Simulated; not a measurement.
# InN₃H₆: single points with varied inputs, part 2 of 2

Gaussian basis; the settings change from run to run. The steps go on from the part before.

## (7) PBEsol/def2-TZVP

Set apart from the defaults: unrestricted orbitals, high accuracy, the search for lower states set to off.

The input, in.yaml:

```yaml
crystal:
  periodic: [false, false, false]
  atoms:
    - {symbol: N, position_ang: [-1.823548, 0.620434, -0.639443]}
    - {symbol: In, position_ang: [-0.010052, 0.001830, 0.017106]}
    - {symbol: N, position_ang: [0.527548, -1.939548, -0.203336]}
    - {symbol: N, position_ang: [1.200674, 1.267013, 1.034942]}
    - {symbol: H, position_ang: [-2.233959, 0.079891, -1.387534]}
    - {symbol: H, position_ang: [-1.911593, 1.600060, -0.868749]}
    - {symbol: H, position_ang: [1.178577, -2.300117, 0.479826]}
    - {symbol: H, position_ang: [-0.229351, -2.601630, -0.299782]}
    - {symbol: H, position_ang: [2.180763, 1.023655, 1.056773]}
    - {symbol: H, position_ang: [1.120931, 2.248402, 0.810197]}
basis:
  gaussian: {orbitals: def2-TZVP}
magnetization: {spin_polarized: true, initial_magnetization: 0}
hamiltonian: {xc: {name: PBEsol}}
accuracy: high
scf: {lower_state_search: off}
output: {forces: true}
```

Run with:

```
$ dft run in.yaml --threads 4 --pin off --events-out ev --progress --plain --max-ram 10444MiB
```

What it wrote, cut to the lines that bear on the results:

```text
Functional definition: PBEsol
  name "PBEsol"
  cite "Perdew et al., Phys. Rev. Lett. 100, 136406 (2008) doi:10.1103/PhysRevLett.100.136406"
  cite "Perdew, Burke & Ernzerhof, Phys. Rev. Lett. 77, 3865 (1996) doi:10.1103/PhysRevLett.77.3865"
  parent pbesol
[...]
3440 factors; integrals over basis functions are off by at most 1.5e-8 eV
[...]
mean field -9715.29476184 eV, -357.0304972342 hartree, gradient 8.2e-9 eV, S^2 0.000000; 0 other end points of the search recorded, 0 dependent functions left out
[...]
reference -9715.29476781 eV, -357.0304974538 hartree; 24, 24 occupied and 155, 155 virtual orbitals, 3440 factors
Total energy: -9715.29476781 eV, -357.0304974538 hartree
Atom 0 at    -1.823548     0.620434    -0.639443 Å, force     0.114004    -0.176887     0.447192 eV/Å
Atom 1 at    -0.010052     0.001830     0.017106 Å, force     0.024320     0.012467    -0.048556 eV/Å
Atom 2 at     0.527548    -1.939548    -0.203336 Å, force     0.082982     0.373122    -0.294105 eV/Å
Atom 3 at     1.200674     1.267013     1.034942 Å, force    -0.364839    -0.279373     0.182041 eV/Å
Atom 4 at    -2.233959     0.079891    -1.387534 Å, force    -0.158994    -0.292431    -0.345674 eV/Å
Atom 5 at    -1.911593     1.600060    -0.868749 Å, force     0.003974     0.473137    -0.086214 eV/Å
Atom 6 at     1.178577    -2.300117     0.479826 Å, force     0.316897    -0.126169     0.338456 eV/Å
Atom 7 at    -0.229351    -2.601630    -0.299782 Å, force    -0.389076    -0.277298    -0.052396 eV/Å
Atom 8 at     2.180763     1.023655     1.056773 Å, force     0.451483    -0.161651    -0.007554 eV/Å
Atom 9 at     1.120931     2.248402     0.810197 Å, force    -0.080749     0.455083    -0.133190 eV/Å
Dipole moment:     0.080726     0.055771    -0.167521 e Å
Checks for a lower state left out: stability, starts, cluster_reference, orbital_swaps, neighbouring_geometries, increment
```

Wall time 4.6 s (4 threads of Intel Xeon 6975P-C, shared host); peak memory 0.64 GiB.

Largest force 0.494 eV/Å, dipole 0.93 D, ⟨S²⟩ 0.000.

## (8) r2SCAN50/def2-SVP

This run has D4 dispersion, the search for lower states set to off.

in.yaml, as its differences from that of step 7:

```diff
@@ -14,7 +14,4 @@
 basis:
-  gaussian: {orbitals: def2-TZVP}
-magnetization: {spin_polarized: true, initial_magnetization: 0}
-hamiltonian: {xc: {name: PBEsol}}
-accuracy: high
+  gaussian: {orbitals: def2-SVP}
+hamiltonian: {xc: {name: r2SCAN50}, dispersion: d4}
 scf: {lower_state_search: off}
-output: {forces: true}
```

Same command.

What it wrote, cut to the lines that bear on the results:

```text
Functional definition: r2SCAN50
  name "r2SCAN50"
  cite "Bursch, Neugebauer, Ehlert & Grimme, J. Chem. Phys. 156, 134105 (2022) doi:10.1063/5.0086040"
  cite "Furness, Kaplan, Ning, Perdew & Sun, J. Phys. Chem. Lett. 11, 8208 (2020) doi:10.1021/acs.jpclett.0c02405"
  cite "Furness, Kaplan, Ning, Perdew & Sun, J. Phys. Chem. Lett. 11, 9248 (2020) doi:10.1021/acs.jpclett.0c03077"
  parent r2scan
[...]
1085 factors; integrals over basis functions are off by at most 1.4e-3 eV
[...]
mean field -9734.45435316 eV, -357.7345992284 hartree, gradient 8.1e-6 eV, S^2 0.000000; 0 other end points of the search recorded, 0 dependent functions left out
reference -9734.45436175 eV, -357.7345995440 hartree; 24, 24 occupied and 74, 74 virtual orbitals, 1085 factors
Total energy: -9734.50925547 eV, -357.7366168511 hartree
Checks for a lower state left out: stability, starts, cluster_reference, orbital_swaps, neighbouring_geometries, increment
```

Wall time 0.75 s (4 threads of Intel Xeon 6975P-C, shared host).

## (9) revPBE/x2c-TZVPPall

Set apart from the defaults: multiplicity 3, restricted open-shell orbitals, a grid of angular degree 11, D3(BJ) dispersion, high accuracy, the search for lower states set to full.

in.yaml, as its differences from that of step 8:

```diff
@@ -14,4 +14,6 @@
 basis:
-  gaussian: {orbitals: def2-SVP}
-hamiltonian: {xc: {name: r2SCAN50}, dispersion: d4}
-scf: {lower_state_search: off}
+  gaussian: {orbitals: x2c-TZVPPall, final_grid: {core_spheres: 5, valence_spheres: 4, degree: 11}}
+magnetization: {spin_polarized: false, initial_magnetization: 2}
+hamiltonian: {xc: {name: revPBE}, dispersion: d3bj}
+accuracy: high
+scf: {lower_state_search: full}
```

Launched as before.

What it wrote, cut to the lines that bear on the results:

```text
Functional definition: revPBE
  name "revPBE"
  cite "Zhang & Yang, Phys. Rev. Lett. 80, 890 (1998) doi:10.1103/PhysRevLett.80.890"
  cite "Perdew, Burke & Ernzerhof, Phys. Rev. Lett. 77, 3865 (1996) doi:10.1103/PhysRevLett.77.3865"
[...]
4351 factors; integrals over basis functions are off by at most 1.9e-8 eV
[...]
mean field -164594.63241601 eV, -6048.7411750395 hartree, gradient 3.1e-8 eV, S^2 2.000000; 27 other end points of the search recorded, 0 dependent functions left out
reference -164594.63243063 eV, -6048.7411755768 hartree; 39, 37 occupied and 198, 200 virtual orbitals, 4351 factors
Total energy: -164595.01968041 eV, -6048.7554067436 hartree
Relativity: scalar
```

It took 31 s on 4 threads of Intel Xeon 6975P-C, shared host; peak memory 1.5 GiB.

## (10) B2GP-PLYP/def2-mTZVP

Set apart from the defaults: multiplicity 3, a point charge of 0.50 e beside it.

in.yaml, as its differences from that of step 9:

```diff
@@ -14,6 +14,5 @@
 basis:
-  gaussian: {orbitals: x2c-TZVPPall, final_grid: {core_spheres: 5, valence_spheres: 4, degree: 11}}
-magnetization: {spin_polarized: false, initial_magnetization: 2}
-hamiltonian: {xc: {name: revPBE}, dispersion: d3bj}
-accuracy: high
-scf: {lower_state_search: full}
+  gaussian: {orbitals: def2-mTZVP, point_charges: [{charge: 0.50, position_ang: [5.599, -0.917, -0.422]}]}
+magnetization: {spin_polarized: true, initial_magnetization: 2}
+hamiltonian: {xc: {name: B2GP-PLYP}}
+output: {forces: true}
```

The command is unchanged.

What it wrote, cut to the lines that bear on the results:

```text
Functional definition: B2GP-PLYP
  name "B2GP-PLYP"
  cite "Karton, Tarnopolsky, Lamère, Schatz & Martin, J. Phys. Chem. A 112, 12868 (2008) doi:10.1021/jp801805p"
  cite "Becke, Phys. Rev. A 38, 3098 (1988) doi:10.1103/PhysRevA.38.3098"
  cite "Lee, Yang & Parr, Phys. Rev. B 37, 785 (1988) doi:10.1103/PhysRevB.37.785"
[...]
1116 factors; integrals over basis functions are off by at most 1.1e-3 eV
[...]
mean field -9716.71915580 eV, -357.0828427470 hartree, gradient 6.6e-6 eV, S^2 2.010739; 3 other end points of the search recorded, 0 dependent functions left out
7 core orbitals not correlated: weight in the atoms' cores, before any rotation towards them, 1.000 or more for the frozen orbitals, at most 0.000 for the correlated occupied ones
reference -9716.71930534 eV, -357.0828482424 hartree; 18, 16 occupied and 86, 88 virtual orbitals, 1116 factors
[...]
Atom 0 at    -1.823548     0.620434    -0.639443 Å, force    -2.297363     0.797736    -0.837861 eV/Å
Atom 1 at    -0.010052     0.001830     0.017106 Å, force     2.954511    -0.853375     0.421433 eV/Å
Atom 2 at     0.527548    -1.939548    -0.203336 Å, force     0.155259    -0.538646     0.042746 eV/Å
Atom 3 at     1.200674     1.267013     1.034942 Å, force     0.300706     0.408178     0.697698 eV/Å
Atom 4 at    -2.233959     0.079891    -1.387534 Å, force    -0.861041    -0.545131    -0.582449 eV/Å
Atom 5 at    -1.911593     1.600060    -0.868749 Å, force    -0.567604     1.052421     0.034112 eV/Å
Atom 6 at     1.178577    -2.300117     0.479826 Å, force     0.161894    -0.255321     0.236630 eV/Å
Atom 7 at    -0.229351    -2.601630    -0.299782 Å, force    -0.106563    -0.261701    -0.052226 eV/Å
Atom 8 at     2.180763     1.023655     1.056773 Å, force     0.301238    -0.008248     0.053211 eV/Å
Atom 9 at     1.120931     2.248402     0.810197 Å, force    -0.011655     0.212753     0.007675 eV/Å
Dipole moment:    -0.770941     0.195402    -0.085883 e Å
```

It took 6 s on 4 threads of Intel Xeon 6975P-C, shared host.

Largest force 3.104 eV/Å, dipole 3.84 D, ⟨S²⟩ 2.011.

## (11) The runs in one table

```tsv
level	charge	multiplicity	geometry	functions	energy (eV)	time
r2SCAN50/def2-SVPD	0	1	shaken	140	-9734.633	2 s
revPBE/ANO-RCC-VTZP	0	1	relaxed	242	-164591.837	3.7 s
B2GP-PLYP/def2-SVPD	-1	2	relaxed	140	-9723.793	4.5 s
revPBE0/def2-TZVP	0	1	relaxed	179	-9743.001	1.1 s
B3LYP/def2-TZVP	1	2	shaken, point charge	179	-9739.506	6 s
PBEsol/def2-TZVP	0	1	relaxed	179	-9715.295	4.6 s
r2SCAN50/def2-SVP	0	1	relaxed	98	-9734.509	0.75 s
revPBE/x2c-TZVPPall	0	3	relaxed	237	-164595.020	31 s
B2GP-PLYP/def2-mTZVP	0	3	relaxed, point charge	111	-9723.915	6 s
```

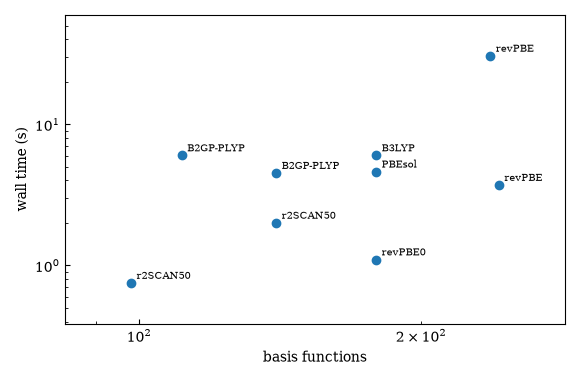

Wall time against the number of basis functions (shared host).

## (12) Summary of results

The summary covers parts 1 to 2.

```
                                         quantity                      value
                                             runs                          9
                                         quickest  r2SCAN50/def2-SVP, 0.75 s
                                          slowest  revPBE/x2c-TZVPPall, 31 s
spread of total energies, same state and geometry                154876.5 eV
                  dipole, same state and geometry             0.84 to 0.93 D
```

What this shows: revPBE/x2c-TZVPPall took 41 times as long as r2SCAN50/def2-SVP. The jobs differ in tasks and options as well as level. Total energies at one charge and spin differ by 154877 eV between levels, so only differences within one level mean anything. Some of these runs are scalar-relativistic and others not, which shifts the totals of all-electron atoms past neon by eV; core potentials, where a basis has them, take the core out of the total altogether. At the PBE0-D4/def2-TZVP geometry and in the same state, runs without warnings or point charges leave forces up to 0.49 eV/Å (PBEsol/def2-TZVP), against 5.2 eV/Å where the atoms were moved.
